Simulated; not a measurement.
# AlN (Fm-3m): phonons and vibrational spectra

The cell of AlN (Fm-3m) is at rest. What are its phonons? After the zone centre comes a 4×4×4 q mesh on a 12×12×12 k mesh.

Main program and level: unnamed code; DFT LDA, scalar-relativistic, plane waves, PAW; PAW set soft_1.

**1. The structure**

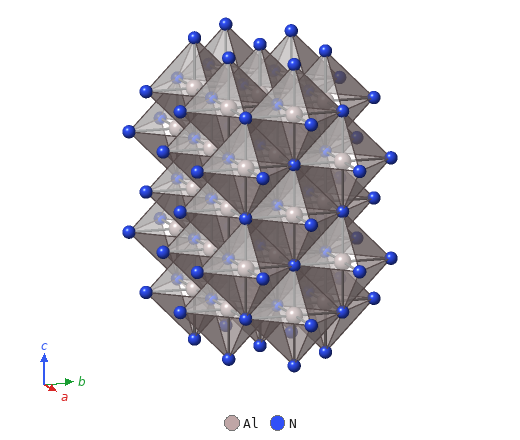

Start, viewed slightly off an axis; aluminium light grey, nitrogen blue. 2×1×2 cells are drawn. This picture shows the conventional cell, with its axes. Some periodic images of atoms are drawn too.

Coordinates:

```
Al N
1.0
     0.00000    2.00510    2.00510
     2.00510    0.00000    2.00510
     2.00510    2.00510    0.00000
Al N
1 1
Cartesian
  2.0051 2.0051 2.0051
  0.0000 0.0000 0.0000
```

**2. Linear response at the zone centre**

The cell comes from relaxations at this level that are not shown. The zone centre comes first: it holds the modes that light can see, as far as symmetry allows. The response to a homogeneous field gives the Born charges and the dielectric tensor, and its change with displacement the Raman tensors.

File input.yaml:

```yaml
crystal:
  lattice:
    - [0.0, 2.0050964203, 2.0050964203]
    - [2.0050964203, 0.0, 2.0050964203]
    - [2.0050964203, 2.0050964203, 0.0]
  atoms:
    - { symbol: Al, position: [0.5, 0.5, 0.5] }
    - { symbol: "N", position: [0.0, 0.0, 0.0] }
kpoints:
  mp_grid: { grid: [12, 12, 12] }
hamiltonian:
  xc: lda
  pseudopotentials: { kind: paw, paw: { folder: soft_1 }, xc_functional: pbe }
scf:
  occupations: { method: fixed }
output:
  eigenvalues: true
phonons:
  method: dfpt
  dielectric: true
  rigid_motions: translations
  raman: true
```

Started as:

```bash
> dft run input.yaml --threads 4 --pin off --max-ram 10240MiB --backend cpu --events-out ev --progress --plain --runs-dir out
```

Numbers of over 12 decimals in the logs are rounded to 6 here.

Log:

```text
Engine: dft, aarch64-unknown-linux-gnu
Pseudopotentials: kind: paw
Pseudopotential: Al, paw, valence charge 3, recommended cutoff 420 eV (normal), soft_1/Al.paw
Pseudopotential: N, paw, valence charge 5, recommended cutoff 420 eV (normal), soft_1/N.paw
Functional definition: SPW92
  exchange = slater_x
  correlation = pw_c
Crystal: 2 atoms, lattice volume = 16.123 Å³
Basis set: ecut = 420 eV, 331 PW (Γ), exchange–correlation on 40×40×40 points (8 copies of the dense FFT grid, shifted against one another)
Bands: 8, of which v1, the nominal top of the filled ones, is band 4 counted from 1 (3 counted from 0)
Symmetry: 48 space group operations
k-points: 163 of 1728 (irreducible under 8 space group operations, time reversal used)
Non-local potential: Al, projectors of the file, l = 0: 2, l = 1: 2, l = 2: 1
Non-local potential: N, projectors of the file, l = 0: 2, l = 1: 2, l = 2: 1
PAW form: soft (Blöchl's): semilocal exchange-correlation on the pseudo side does not see the compensation charge
PAW frozen core: Al, regenerated for the run's functional, and the local potential with it (the file was generated under x = pbe(κ = 0.804, μ = 0.219515), c = pbe(β = 0.066725))
PAW frozen core: N, regenerated for the run's functional, and the local potential with it (the file was generated under x = pbe(κ = 0.804, μ = 0.219515), c = pbe(β = 0.066725))
PAW one-centre angular grid: Al, 110 points (default); XC on 64 Gauss nodes
PAW one-centre angular grid: N, 110 points (default); XC on 64 Gauss nodes
Initial density: superposition of atomic densities (chi_scale 0.1, normalization cell, long waves kept (reshape's long-wave potential 0.00 eV rms))
Initial wavefunctions: pseudopotential atomic-orbital guess
Functional: x = slater, c = lda
SCF iter   1: F=—  HF=-890.756156 eV  |F-HF|=—  |Δ(HF+E_count)|=         —  Δρ=1.31e-1  dr2=3.08e0  ethr=3.10e-3  ⟨swp⟩=4.0  Hψ=8194  notcnv=0  defer=243
preconditioner: auto → none  [insulator: Δε(μ)=6.715 eV  Ē_g=17.790 eV  n_scr=0 (ndim 8)  ℏωp=26.2 eV  f_vac=0.000  ε∞_Penn≈3.2]
SCF iter   2: F=—  HF=-889.785707 eV  |F-HF|=—  |Δ(HF+E_count)|=   9.70e-1  Δρ=6.31e-2  dr2=3.38e-1  ethr=3.10e-3  ⟨swp⟩=2.7  Hψ=4041  notcnv=0  defer=93
SCF iter   3: F=—  HF=-889.677851 eV  |F-HF|=—  |Δ(HF+E_count)|=   1.08e-1  Δρ=2.00e-2  dr2=3.12e-2  ethr=3.10e-3  ⟨swp⟩=2.4  Hψ=2349  notcnv=0  defer=293
SCF iter   4: F=—  HF=-889.663327 eV  |F-HF|=—  |Δ(HF+E_count)|=   1.45e-2  Δρ=6.38e-4  dr2=2.27e-5  ethr=3.90e-4  ⟨swp⟩=2.0  Hψ=1661  notcnv=0  defer=313
SCF iter   5: F=—  HF=-889.663327 eV  |F-HF|=—  |Δ(HF+E_count)|=   4.20e-7  Δρ=1.17e-4  dr2=9.66e-7  ethr=2.83e-7  ⟨swp⟩=2.0  Hψ=1942  notcnv=0  defer=108
SCF iter   6: F=—  HF=-889.663327 eV  |F-HF|=—  |Δ(HF+E_count)|=   2.37e-7  Δρ=4.49e-6  dr2=1.48e-9  ethr=1.21e-8  ⟨swp⟩=2.0  Hψ=1692  notcnv=0  defer=2
SCF iter   7: F=-889.663327 eV  HF=-889.663327 eV  |F-HF|=4.09e-12  |Δ(HF+E_count)|=  3.31e-10  Δρ=2.68e-7  dr2=7.75e-12  ethr=1.25e-12  ⟨swp⟩=6.4  Hψ=7075  notcnv=0
SCF 1 converged in 7 iterations: F = -889.663327 eV  dr2 = 7.75e-12
  greatest PAW one-centre occupation: 0.780 electrons in one spin orbital (limit 2), on the N atom at site 1 (counted from 0), in its partial waves of l = 0
NSCF: frozen V_eff on 1 k-points
DFPT response loops at Γ: preconditioner auto → none (the input reference at scf.mixing.eps_inf says where Resta's filter doesn't serve); β = 0.50; Broyden in place of MSR1
── the response to a field inside a basis, on 12×12×12 k-points: an SCF that follows is theirs, and a resumed run solves both again ──
Bands: 5, of which v1, the nominal top of the filled ones, is band 4 counted from 1 (3 counted from 0)
k-points: 182 of 1728 (irreducible under 12 space group operations)
Initial density: handed on by an earlier stage of this run
Initial wavefunctions: pseudopotential atomic-orbital guess (no wavefunctions were taken with the density)
Eigensolver: Dense (182 Hₖ)
SCF iter   1: F=—  HF=-889.665116 eV  |F-HF|=—  |Δ(HF+E_count)|=         —  Δρ=5.25e-4  dr2=5.59e-6  ethr=1.00e-1
preconditioner: auto → none  [insulator: Δε(μ)=4.843 eV  Ē_g=13.783 eV  n_scr=0 (ndim 8)  ℏωp=26.2 eV  f_vac=0.000  ε∞_Penn≈4.6]
SCF iter   2: F=—  HF=-889.665117 eV  |F-HF|=—  |Δ(HF+E_count)|=   7.37e-7  Δρ=2.56e-4  dr2=1.53e-6  ethr=6.99e-8
SCF iter   3: F=—  HF=-889.665117 eV  |F-HF|=—  |Δ(HF+E_count)|=   5.98e-7  Δρ=7.57e-5  dr2=4.64e-7  ethr=1.91e-8
SCF iter   4: F=—  HF=-889.665117 eV  |F-HF|=—  |Δ(HF+E_count)|=   1.26e-7  Δρ=6.06e-6  dr2=1.44e-9  ethr=5.81e-9
SCF iter   5: F=-889.665117 eV  HF=-889.665117 eV  |F-HF|=1.14e-13  |Δ(HF+E_count)|=  1.92e-10  Δρ=1.12e-7  dr2=5.86e-13  ethr=1.80e-11
SCF 1 converged in 5 iterations: F = -889.665117 eV  dr2 = 5.86e-13
DFPT response loops at Γ: mixed as the last ones told, above
DFPT response loops at Γ: mixed as the last ones told, above
DFPT response loops at Γ: mixed as the last ones told, above
SCF converged after 7 iterations
Free energy (F): -889.663327 eV
Harris-Foulkes:  -889.663327 eV  (|F-HF|=4.09e-12)
Internal energy: -889.663327 eV  (E = F + TS)
E sigma→0 (E₀):  -889.663327 eV
Fermi energy:    11.282477 eV
--- Per-component energies (eV) ---
  E_band       = 38.924141
  E_kinetic    = 160.917582
  E_local      = -153.869008  (includes V_loc(G=0)·N_el)
  E_nonlocal   = 45.473757
  E_hartree    = 60.396664
  E_xc         = -99.780173
  E_vxc        = -109.064590  (∫ρ·V_xc dr)
  E_paw        = -564.370658  (= ΣΔE_a)
  E_vpaw       = -25.327747  (= ΣTr[D̂ρ^β])
  E_aug_tail   = 0.000784  (compensation charges beyond the density's cutoff)
  E_ewald      = -338.568035
  E_core_change = 0.135761  (= ΣΔE_core)
  E_smearing   = -0.000000  (= −TS)
  E_closure    = 0.000000  (closes the sum)
  Σ components = -889.663327   (vs F -889.663327, Δ=0.00e0)
--- Band table (eV; the first three rows and the last of 163) ---
  k-point 0: bands = ["-6.3358", "11.2825", "11.2825", "11.2825", "17.3951", "23.3280", "23.3280", "23.3280"]
  k-point 1: bands = ["-6.1884", "10.5587", "11.1916", "11.1916", "17.8326", "22.6600", "23.5555", "23.5555"]
  k-point 2: bands = ["-5.7548", "8.8901", "10.9564", "10.9564", "18.4505", "22.0240", "23.9145", "23.9145"]
  k-point 162: bands = ["-1.6935", "5.4294", "5.4294", "7.2764", "19.4810", "22.0215", "22.0215", "23.6853"]
--- Phonons (Γ-DFPT): 2 representative perturbations + reference, on 163 of 1728 k-points (Σ response iterations 7) ---
  k mesh reduced under 8 symmetry operations, with k and −k counted as one. Each operation leaves every solved perturbation unchanged. A smaller set is not considered because the run solves the response to a homogeneous field
  ASR residual: 2.018e-4 → 0.000e0 eV/Å²; symmetrization residual: 5.286e-7 eV/Å²
  ASR residual per site (eV/Å²): 9.97e-6 2.02e-4
  Γ frequencies (cm⁻¹): 0.00 0.00 0.00 478.11 478.11 478.11
  ε∞ (high-frequency dielectric tensor):
        5.036662    -0.000000     0.000000
        0.000000     5.036662    -0.000000
        0.000000     0.000000     5.036662
  ε⁰ (static dielectric tensor: ions relaxed, cell fixed):
       17.670710    -0.000000    -0.000000
        0.000000    17.670710    -0.000000
       -0.000000    -0.000000    17.670710
  ε⁰ − ε∞ (ionic part):
       12.634048     0.000000    -0.000000
        0.000000    12.634048    -0.000000
       -0.000000    -0.000000    12.634048
  softest optical mode at Γ: 478.11 cm⁻¹; the repairs (sum rule, projections) moved no ω² at Γ by more than (1.99 cm⁻¹)²
  Born effective charges Z* (e; rows j = field, columns β = displacement):
    site 0:
         2.95382    0.00000   -0.00000
        -0.00000    2.95382   -0.00000
        -0.00000   -0.00000    2.95382
    site 1:
        -2.95382   -0.00000    0.00000
         0.00000   -2.95382    0.00000
         0.00000    0.00000   -2.95382
  Z* charge neutrality: 2.652e-6 e pre-enforcement
  k-mesh period / interband length: 34.0 Å / 1.64 Å = 20.78 at k = (0.0000, -0.5000, -0.5000), direct gap 7.582 eV — 14 or more, which is no proof of convergence
  Raman tensors (in the event stream and the table raman_tensors.tsv): an entry may err by 5.0e-5 Å², one of the second-order susceptibility by 2.0e-20 pm/V (basis, points and sum rule); their sum over the sites missed zero by 2.162e-22 Å² ahead of its enforcement
  optical modes at Γ without the LO–TO term, one row a degenerate level:
      ω (cm⁻¹)  modes    IR ((D/Å)²/amu)  static Raman (Å⁴/amu)  depolarisation
        478.11      3            65.4942                 0.0000               —
  optical modes at Γ + LO–TO along q̂ = [1.0000, 0.0000, 0.0000]:
      ω (cm⁻¹)  modes    IR ((D/Å)²/amu)  static Raman (Å⁴/amu)  depolarisation
        478.11      2            43.6628                 0.0000               —
        895.54      1            21.8314                 0.0000               —
  optical modes at Γ + LO–TO along q̂ = [0.0000, 1.0000, 0.0000]:
      ω (cm⁻¹)  modes    IR ((D/Å)²/amu)  static Raman (Å⁴/amu)  depolarisation
        478.11      2            43.6628                 0.0000               —
        895.54      1            21.8314                 0.0000               —
  optical modes at Γ + LO–TO along q̂ = [0.0000, 0.0000, 1.0000]:
      ω (cm⁻¹)  modes    IR ((D/Å)²/amu)  static Raman (Å⁴/amu)  depolarisation
        478.11      2            43.6628                 0.0000               —
        895.54      1            21.8314                 0.0000               —
```

Wall time 26 s (4 threads of Arm Neoverse V1, shared host); peak memory 0.67 GiB.

This step gave:

| Property | Result |
| --- | --- |
| gap on the k-mesh | 4.711 eV |
| volume per atom | 8.061 Å³ |
| sum-rule residual before enforcement | 2.02e-4 eV/Å² |
| miss of the charge sum rule | 2.65e-6 e |
| point group | m-3m |
| highest optical mode at the zone centre (no LO-TO term) | 478.1 cm⁻¹ |
| lowest optical zone-centre mode | 478.1 cm⁻¹ |
| mean high-frequency dielectric constant | 5.037 |
| largest Born charge (third of the trace) | 2.954 e |
| mean static dielectric constant | 17.67 |
| top of the zone-centre spectrum with the field | 895.5 cm⁻¹ |

Without the LO-TO term. Patterns of degenerate modes are one choice out of their space. The modes at Γ (shares of kinetic energy by element, %):

| mode | frequency (cm⁻¹) | symmetry | Al % | N % |
| --- | --- | --- | --- | --- |
| 1 | 0.0 | acoustic | 66 | 34 |
| 2 | 0.0 | acoustic | 66 | 34 |
| 3 | 0.0 | acoustic | 66 | 34 |
| 4 | 478.1 | T1u | 34 | 66 |
| 5 | 478.1 | T1u | 34 | 66 |
| 6 | 478.1 | T1u | 34 | 66 |

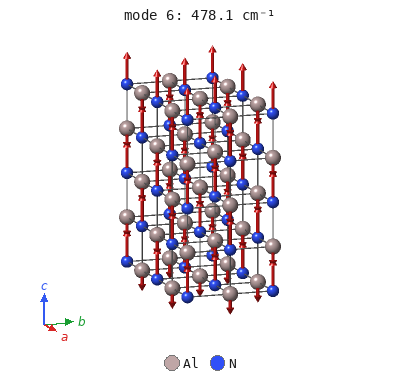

Displacement patterns of mode 6 at Γ; arrows are exaggerated. 2×1×2 conventional cells are drawn. Some periodic images of atoms are drawn too.

Optical modes at the zone centre, without and with the macroscopic field of the longitudinal modes; each column is sorted by frequency, so a row need not hold one and the same mode. Modes with and without the field, by row:

| rank among optical modes | no field (cm⁻¹) | q along (1, 0, 0) (cm⁻¹) |
| --- | --- | --- |
| 1 | 478.1 | 478.1 |
| 2 | 478.1 | 478.1 |
| 3 | 478.1 | 895.5 |

Born charge (rows field, columns displacement) (e), principal values of the symmetric part by kind of site:

| atom | atoms with these values | low | middle | high | mean |
| --- | --- | --- | --- | --- | --- |
| Al1 | 1 | 2.95 | 2.95 | 2.95 | 2.95 |
| N2 | 1 | -2.95 | -2.95 | -2.95 | -2.95 |

In full for Al1:

```
2.95 0.00 0.00
0.00 2.95 0.00
0.00 0.00 2.95
```

High-frequency dielectric tensor:

```
5.04 0.00 0.00
0.00 5.04 0.00
0.00 0.00 5.04
```

Static dielectric tensor (ions relaxed, fixed cell):

```
17.67  0.00  0.00
 0.00 17.67  0.00
 0.00  0.00 17.67
```

Transverse modes. Lines of the infrared spectrum (strongest = 100):

| position (cm⁻¹) | label | relative intensity |
| --- | --- | --- |
| 478 | T1u | 100 |

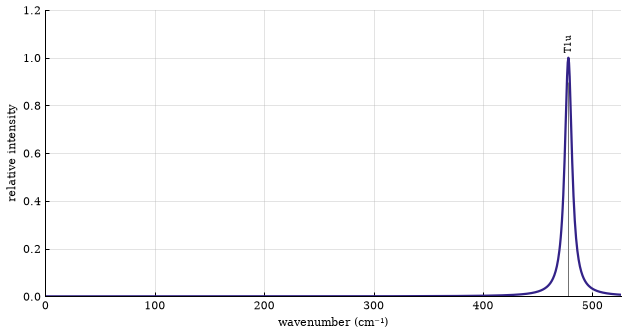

The infrared spectrum, broadened with Lorentzians of width 8 cm⁻¹; bars mark the lines.

Before it was imposed, the acoustic sum rule was missed by 2.0e-4 eV/Å² and the charge sum rule by 2.7e-6 e. Small misses are needed for a sound result but don't prove that mesh and cutoff are converged. The lowest optical mode is real, 478 cm⁻¹.

[end of part 1 of 2]

[Logs are printed without paths, hosts, clocks, repeated set-up lines and the standing remarks that a program may print on its own settings, such as how far it seeks lower states.]

[Hosts, paths, dates, database ids (printed as entryN), source tags and the programs' standing remarks are cut or masked in the printed files.]
